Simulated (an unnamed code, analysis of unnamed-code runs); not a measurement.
# monolayer MgBr2 with F_Br-Bi_Mg, part 2 of 3

Question: what does F_Br-Bi_Mg cost in monolayer MgBr2, which spin state does it take, and where do its states lie against the vacuum level? Model: a cell of 27 host atoms with 1 Br and 1 Mg taken out and 1 F and 1 Bi put in, with vacuum above and below.

unnamed code; plane-wave PAW DFT, PBE; supercells relaxed in a periodic cell with vacuum, the primitive cell and the final single points with the Coulomb interaction cut along the normal.

So far. Step 4 (Band edges against the vacuum level): The band edges were searched for over the zone, on the density of this mesh. The valence top lies 7.42 eV and the conduction bottom 2.65 eV below the vacuum level: a gap of 4.77 eV.

### Step 5. Relaxing the neutral defect

Level of this step: plane-wave PAW DFT, PBE, fully periodic cell with vacuum; relaxation of a defect in a monolayer at fixed charge, a uniform background where charged (unnamed code).

Atoms start from random displacements, so no symmetry is imposed. The relaxation runs in a plain periodic cell, 17 Å high against 33 Å with the cut-off, with 14 Å between the perfect sheet and its image; that is cheaper, but a defect with a dipole feels the field of its images there. The electron count is odd, and the moment is held at 1 μB.

q0_M1.relax/input.yaml

```yaml
crystal:
  lattice:
    - [11.64129339, 0.0, 0.0]
    - [-5.8206467, 10.08165581, 0.0]
    - [0.0, 0.0, 17.0]
  atoms:
    - { symbol: Mg, position: [0.11111111, 0.22222222, 0.5] }
    - { symbol: Br, position: [0.0, 0.0, 0.58871378] }
    - { symbol: Br, position: [0.22222222, 0.11111111, 0.41128622] }
    - { symbol: Mg, position: [0.11111111, 0.55555556, 0.5] }
    - { symbol: Br, position: [0.0, 0.33333333, 0.58871378] }
    - { symbol: Br, position: [0.22222222, 0.44444444, 0.41128622] }
    - { symbol: Mg, position: [0.11111111, 0.88888889, 0.5] }
    - { symbol: Br, position: [0.0, 0.66666667, 0.58871378] }
    - { symbol: Br, position: [0.22222222, 0.77777778, 0.41128622] }
    - { symbol: Mg, position: [0.44444444, 0.22222222, 0.5] }
    - { symbol: Br, position: [0.33333333, 0.0, 0.58871378] }
    - { symbol: Br, position: [0.55555556, 0.11111111, 0.41128622] }
    - { symbol: Mg, position: [0.44444444, 0.55555556, 0.5] }
    - { symbol: Br, position: [0.33333333, 0.33333333, 0.58871378] }
    - { symbol: F, position: [0.55555556, 0.44444444, 0.41128622] }
    - { symbol: Mg, position: [0.44444444, 0.88888889, 0.5] }
    - { symbol: Br, position: [0.33333333, 0.66666667, 0.58871378] }
    - { symbol: Br, position: [0.55555556, 0.77777778, 0.41128622] }
    - { symbol: Mg, position: [0.77777778, 0.22222222, 0.5] }
    - { symbol: Br, position: [0.66666667, 0.0, 0.58871378] }
    - { symbol: Br, position: [0.88888889, 0.11111111, 0.41128622] }
    - { symbol: Bi, position: [0.77777778, 0.55555556, 0.5] }
    - { symbol: Br, position: [0.66666667, 0.33333333, 0.58871378] }
    - { symbol: Br, position: [0.88888889, 0.44444444, 0.41128622] }
    - { symbol: Mg, position: [0.77777778, 0.88888889, 0.5] }
    - { symbol: Br, position: [0.66666667, 0.66666667, 0.58871378] }
    - { symbol: Br, position: [0.88888889, 0.77777778, 0.41128622] }
basis:
  ecutwfc: 420
  xc_grid: 2
hamiltonian:
  xc: pbe
kpoints:
  mp_grid: { grid: [2, 2, 1] }
magnetization:
  spin_polarized: true
  initial_magnetization: 1
  spin_locking: { lock_magnetization: hard }
scf:
  occupations: { method: fixed }
  max_iter: 60
output:
  forces: true
relax:
  f_tol: 0.02
  max_steps: 80
  random_displacement: { amplitude: 0.03, seed: 9958 }
```

Command:

```console
$ dft run input.yaml --threads 4 --pin off --max-ram 15073MiB --backend cpu --events-out ev --progress --plain --runs-dir out
```

Numbers of over 12 decimals in the logs are rounded to 6 here.

The program printed:

```text
[...]
Crystal: 27 atoms, lattice volume = 1995.180 Å³
Basis set: ecut = 420 eV, 39087 PW (Γ), exchange–correlation on 160×160×240 points (8 copies of the dense FFT grid, shifted against one another)
Bands: 138, of which v1, the nominal top of the filled ones, is band 111 counted from 1 (110 counted from 0)
Symmetry: 1 space group operations
k-points: 4
[...]
Starting moments: Σ|m| = 1 μB on 27 of 27 sites
[...]
SCF iter   1: F=—  HF=-75946.632512 eV  |F-HF|=—  |Δ(HF+E_count)|=         —  Δρ=1.02e-2 (↑1.01e-2 ↓1.02e-2)  dr2=1.24e1  dr2_m=6.50e-2  M=1.000 μB ∫|m|=1.012 μB  β_m=0.30  ethr=3.10e-3  ⟨swp⟩=6.0  Hψ=3626  notcnv=0  defer=200
[...]
spin=Collinear: Resta preconditioning applied to the charge; magnetization (m = ρ↑ − ρ↓) channel mixes plain (no charge-response kernel on spin).
SCF iter   2: F=—  HF=-75943.781203 eV  |F-HF|=—  |Δ(HF+E_count)|=    2.85e0  Δρ=5.03e-3 (↑4.97e-3 ↓5.03e-3)  dr2=3.08e0  dr2_m=3.89e-2  M=1.000 μB ∫|m|=1.015 μB  β_m=0.42  ethr=3.10e-3  ⟨swp⟩=3.0  Hψ=1831  notcnv=0  defer=186
[...]
SCF iter   9: F=-75943.092267 eV  HF=-75943.092267 eV  |F-HF|=3.98e-7  |Δ(HF+E_count)|=   8.76e-7  Δρ=2.63e-6 (↑2.63e-6 ↓2.00e-6)  dr2=5.46e-7  dr2_m=1.25e-8  M=1.000 μB ∫|m|=1.065 μB  ethr=5.12e-10  ⟨swp⟩=3.6  Hψ=2666  notcnv=0
SCF 1 converged in 9 iterations: F = -75943.092267 eV  dr2 = 5.46e-7
[...]
relax step   1: F+E_penalty+E_count = -75943.09226656 eV  Δ(F+E_penalty+E_count) = +0.000e0 eV  max|allowed force component| = 2.359e0 eV/Å  Δτ_max = 0.0000 Å  (9 SCF iters, dr2 threshold 1.00e-5 eV, accepted)
[...]
relax step   2: F+E_penalty+E_count = -75944.64309224 eV  Δ(F+E_penalty+E_count) = -1.551e0 eV  max|allowed force component| = 1.156e0 eV/Å  Δτ_max = 0.1950 Å  (7 SCF iters, dr2 threshold 1.00e-4 eV, accepted)
relax step   3: F+E_penalty+E_count = -75945.18007692 eV  Δ(F+E_penalty+E_count) = -5.370e-1 eV  max|allowed force component| = 1.179e0 eV/Å  Δτ_max = 0.1965 Å  (7 SCF iters, dr2 threshold 8.35e-5 eV, accepted)
relax step   4: F+E_penalty+E_count = -75945.60212234 eV  Δ(F+E_penalty+E_count) = -4.220e-1 eV  max|allowed force component| = 9.331e-1 eV/Å  Δτ_max = 0.1903 Å  (6 SCF iters, dr2 threshold 1.00e-4 eV, accepted)
relax step   5: F+E_penalty+E_count = -75945.89992897 eV  Δ(F+E_penalty+E_count) = -2.978e-1 eV  max|allowed force component| = 3.047e-1 eV/Å  Δτ_max = 0.1949 Å  (6 SCF iters, dr2 threshold 1.00e-4 eV, accepted)
relax step   6: F+E_penalty+E_count = -75946.03124411 eV  Δ(F+E_penalty+E_count) = -1.313e-1 eV  max|allowed force component| = 2.203e-1 eV/Å  Δτ_max = 0.2000 Å  (7 SCF iters, dr2 threshold 9.90e-6 eV, accepted)
relax step   7: F+E_penalty+E_count = -75946.06469868 eV  Δ(F+E_penalty+E_count) = -3.345e-2 eV  max|allowed force component| = 1.193e-1 eV/Å  Δτ_max = 0.1103 Å  (8 SCF iters, dr2 threshold 5.18e-6 eV, accepted)
relax step   8: F+E_penalty+E_count = -75946.08245954 eV  Δ(F+E_penalty+E_count) = -1.776e-2 eV  max|allowed force component| = 8.895e-2 eV/Å  Δτ_max = 0.1072 Å  (7 SCF iters, dr2 threshold 4.17e-6 eV, accepted)
relax step   9: F+E_penalty+E_count = -75946.08476215 eV  Δ(F+E_penalty+E_count) = -2.303e-3 eV  max|allowed force component| = 1.050e-1 eV/Å  Δτ_max = 0.1017 Å  (8 SCF iters, dr2 threshold 2.32e-6 eV, accepted)
relax step  10: F+E_penalty+E_count = -75946.08779836 eV  Δ(F+E_penalty+E_count) = -3.036e-3 eV  max|allowed force component| = 4.135e-2 eV/Å  Δτ_max = 0.0275 Å  (6 SCF iters, dr2 threshold 6.14e-6 eV, accepted)
[...]
relax step  11: F+E_penalty+E_count = -75946.08873441 eV  Δ(F+E_penalty+E_count) = -9.360e-4 eV  max|allowed force component| = 1.814e-2 eV/Å  Δτ_max = 0.0095 Å  (6 SCF iters, accepted)
SCF converged after 6 iterations
Stability checked in part: among states of this total moment the steps that led to this state did not find it unstable. No probe was made; neither looks for a lower state of another moment (fixed_total_moment; see scf.lower_state_search)
Magnetization: 1.0000 μB (111.0000 up, 110.0000 down)
Absolute magnetization: 1.0744 μB (∫|ρ↑−ρ↓|, with the PAW one-centre terms)
[...]
Per-site moments (μB) at R_I (Å): [(6.0780077722207104e-6, 1.099737), (0.000407596, 1.108242), (0.000914297, 1.091138), [... 24 left out ...]
Free energy (F): -75946.088734 eV
[...]
Internal energy: -75946.088734 eV  (E = F + TS)
E sigma→0 (E₀):  -75946.088734 eV
Fermi energy:    -1.209855 (↑ -1.209855, ↓ -3.621550) eV
[...]
--- Forces (eV/Å), atoms counted from 1 ---
  atom   1  Mg    -0.00127251    -0.00128279     0.00884183
  atom   2  Br     0.00115321     0.00206551    -0.00204765
  atom   3  Br     0.00287797     0.00113612    -0.00424636
  atom   4  Mg    -0.00320280    -0.00710353     0.00704554
  atom   5  Br     0.00203031     0.00057818    -0.00163943
  atom   6  Br     0.00225251     0.00193544    -0.00398420
  atom   7  Mg    -0.00745153     0.00113589     0.00765860
  atom   8  Br    -0.00137619    -0.00139724    -0.00098521
  atom   9  Br     0.00145464     0.00077688    -0.00932317
  atom  10  Mg     0.00046867     0.00653205     0.00654004
  atom  11  Br     0.00234171    -0.00177116    -0.00333009
  atom  12  Br    -0.00387416    -0.00666489    -0.00160842
  atom  13  Mg     0.00596895    -0.00269670     0.00676353
  atom  14  Br     0.00105947     0.00089268    -0.00469733
  atom  15  F     -0.00291875    -0.00214632    -0.00305291
  atom  16  Mg     0.00420118     0.00271823     0.00503730
  atom  17  Br    -0.00041442     0.00284792    -0.00260999
  atom  18  Br    -0.00773380    -0.00031457    -0.00152466
  atom  19  Mg    -0.00062824     0.00192190     0.00585403
  atom  20  Br    -0.00199318    -0.00128040    -0.00402944
  atom  21  Br    -0.00176545    -0.00131094    -0.00322577
  atom  22  Bi    -0.00998157    -0.00638344     0.01814608
  atom  23  Br    -0.00256101     0.00223983    -0.00206572
  atom  24  Br     0.01200411     0.00247812    -0.01087313
  atom  25  Mg     0.00162142    -0.00073604     0.00617634
  atom  26  Br    -0.00046820    -0.00352519    -0.00131873
  atom  27  Br     0.00820433     0.00934907    -0.01144899
  max |Σ_I F_I| component: 5.21e-5 eV/Å
--- Relaxed structure (11 steps of the walk, 11 accepted, 0 SCFs on fresh bases) ---
  F+E_penalty+E_count = -75946.08873441 eV   max|allowed force component| = 1.814e-2 eV/Å
  atoms:
    - { symbol: Mg, position: [0.108006, 0.220481, 0.505441] }
    - { symbol: Br, position: [-0.006648, -0.007702, 0.587446] }
    - { symbol: Br, position: [0.223958, 0.116354, 0.414376] }
    - { symbol: Mg, position: [0.122324, 0.562057, 0.502839] }
    - { symbol: Br, position: [-0.006639, 0.333992, 0.587449] }
    - { symbol: Br, position: [0.223963, 0.440552, 0.414369] }
    - { symbol: Mg, position: [0.122317, 0.893213, 0.502829] }
    - { symbol: Br, position: [0.029992, 0.681479, 0.592022] }
    - { symbol: Br, position: [0.229189, 0.781069, 0.408931] }
    - { symbol: Mg, position: [0.436954, 0.235531, 0.504820] }
    - { symbol: Br, position: [0.343557, 0.007573, 0.587880] }
    - { symbol: Br, position: [0.556836, 0.120512, 0.409411] }
    - { symbol: Mg, position: [0.436954, 0.534364, 0.504807] }
    - { symbol: Br, position: [0.311778, 0.322357, 0.605394] }
    - { symbol: F, position: [0.490600, 0.411772, 0.461262] }
    - { symbol: Mg, position: [0.448924, 0.890938, 0.495923] }
    - { symbol: Br, position: [0.343572, 0.668929, 0.587866] }
    - { symbol: Br, position: [0.556839, 0.769292, 0.409398] }
    - { symbol: Mg, position: [0.776390, 0.218572, 0.495827] }
    - { symbol: Br, position: [0.667551, 0.000245, 0.585779] }
    - { symbol: Br, position: [0.890509, 0.111734, 0.409298] }
    - { symbol: Bi, position: [0.768998, 0.550966, 0.468987] }
    - { symbol: Br, position: [0.666858, 0.331754, 0.584398] }
    - { symbol: Br, position: [0.910320, 0.437352, 0.397845] }
    - { symbol: Mg, position: [0.776381, 0.890754, 0.495811] }
    - { symbol: Br, position: [0.666886, 0.668054, 0.584375] }
    - { symbol: Br, position: [0.910308, 0.805896, 0.397847] }
```

Wall time 5.9 min (4 threads of Arm Neoverse V1, shared host); peak memory 5.3 GiB.

In the next tables energies count from the displaced start, and moves from the positions in the input.

Step by step:

| step | energy less that of the first step (eV) | largest force component (eV/Å) |
| --- | --- | --- |
| 1 | 0.0000 | 2.3595 |
| 2 | -1.5508 | 1.1560 |
| 3 | -2.0878 | 1.1786 |
| 4 | -2.5099 | 0.9331 |
| 5 | -2.8077 | 0.3047 |
| 6 | -2.9390 | 0.2203 |
| 7 | -2.9724 | 0.1192 |
| 8 | -2.9902 | 0.0890 |
| 9 | -2.9925 | 0.1050 |
| 10 | -2.9955 | 0.0413 |
| 11 | -2.9965 | 0.0181 |

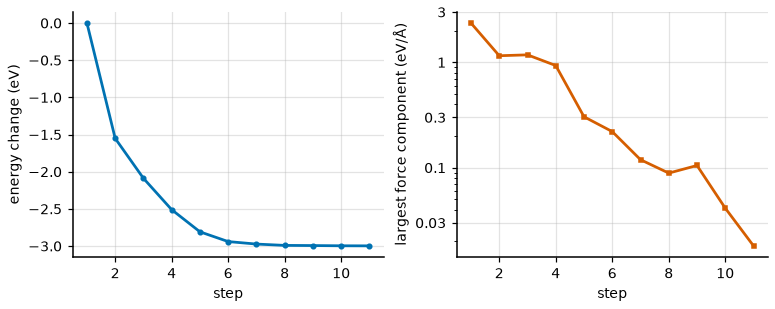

Energy and largest force along the relaxation.

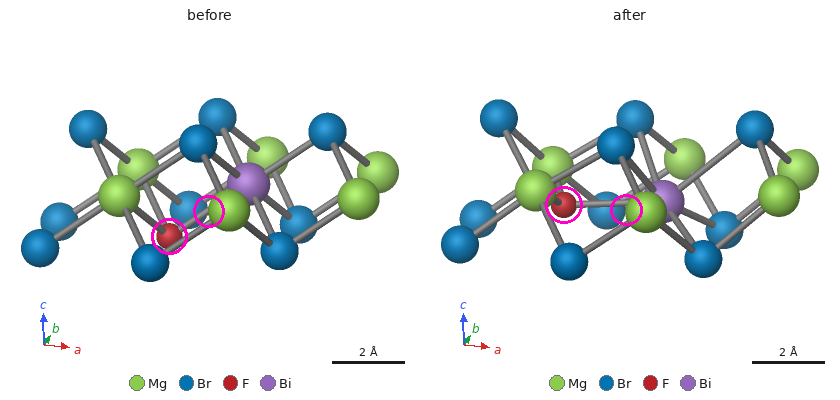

Before and after: the atoms that start within 5 Å of the centre. F15, which moves most, is ringed if it is among them. A ring with no atom in it marks the empty centre.

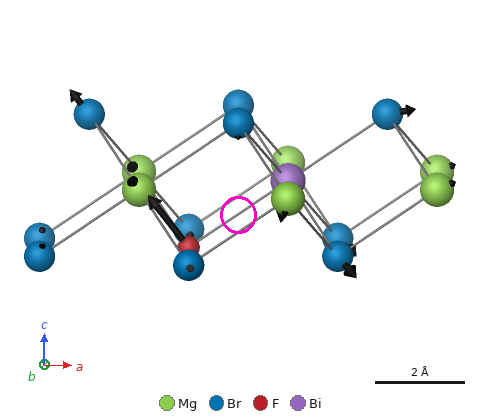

Displacements in the relaxation from the typed sites near the centre, exaggerated, the mean shift taken out; the longest in the cell stands for 1.07 Å. A ring marks the centre wherever it is empty.

The atoms that moved most (Å, from the sites as typed, ahead of the random displacement, the mean shift of all atoms taken out):

| atom | dx | dy | dz | length |
| --- | --- | --- | --- | --- |
| F15 | -0.569 | -0.329 | 0.848 | 1.073 |
| Bi22 | -0.079 | -0.046 | -0.529 | 0.537 |
| Br24 | 0.287 | -0.071 | -0.230 | 0.375 |
| Br27 | 0.082 | 0.284 | -0.230 | 0.375 |
| Br14 | -0.190 | -0.110 | 0.282 | 0.357 |
| Br8 | 0.260 | 0.150 | 0.055 | 0.305 |
| Mg10 | -0.168 | 0.135 | 0.080 | 0.230 |
| Mg13 | 0.033 | -0.213 | 0.080 | 0.230 |

The relaxed structure:

```xyz
27
Lattice="11.6413 0.0000 0.0000 -5.8206 10.0817 0.0000 0.0000 0.0000 17.0000" Properties=species:S:1:pos:R:3
Mg   -0.0260    2.2228    8.5925
Br   -0.0326   -0.0776    9.9866
Br    1.9299    1.1730    7.0444
Mg   -1.8475    5.6665    8.5483
Br   -2.0213    3.3672    9.9866
Br    0.0429    4.4415    7.0443
Mg   -3.7751    9.0051    8.5481
Br   -3.6175    6.8704   10.0644
Br   -1.8783    7.8745    6.9518
Mg    3.7158    2.3745    8.5819
Br    3.9554    0.0763    9.9940
Br    5.7808    1.2150    6.9600
Mg    1.9764    5.3873    8.5817
Br    1.7532    3.2499   10.2917
F     3.3144    4.1513    7.8415
Mg    0.0402    8.9821    8.4307
Br    0.1060    6.7439    9.9937
Br    2.0045    7.7557    6.9598
Mg    7.7660    2.2036    8.4291
Br    7.7697    0.0025    9.9582
Br    9.7163    1.1265    6.9581
Bi    5.7452    5.5547    7.9728
Br    5.8321    3.3446    9.9348
Br    8.0516    4.4092    6.7634
Mg    3.8533    8.9803    8.4288
Br    3.8749    6.7351    9.9344
Br    5.9063    8.1248    6.7634
```

Neighbours of the ideal centre at the end:

| atom | distance (Å) |
| --- | --- |
| Bi22 | 1.063 |
| F15 | 1.779 |
| Br26 | 2.956 |
| Br23 | 2.959 |
| Mg13 | 3.021 |
| Mg10 | 3.024 |
| Br27 | 3.396 |
| Br24 | 3.399 |

With the common shift of the atoms taken out, the largest displacement is 1.07 Å, and the sheet with its defect is 0.51 Å thicker than the perfect one.

[end of part 2 of 3]

[Logs are printed without paths, hosts, clocks, repeated set-up lines and the standing remarks that a program may print on its own settings, such as how far it seeks lower states.]

[Hosts, paths, dates, database ids (printed as entryN), source tags and the programs' standing remarks are cut or masked in the printed files.]

[Maps of the electrostatic potential energy from the unnamed code leave out the sawtooth potential of an applied field or a dipole correction, so their vacuum need not be flat.]
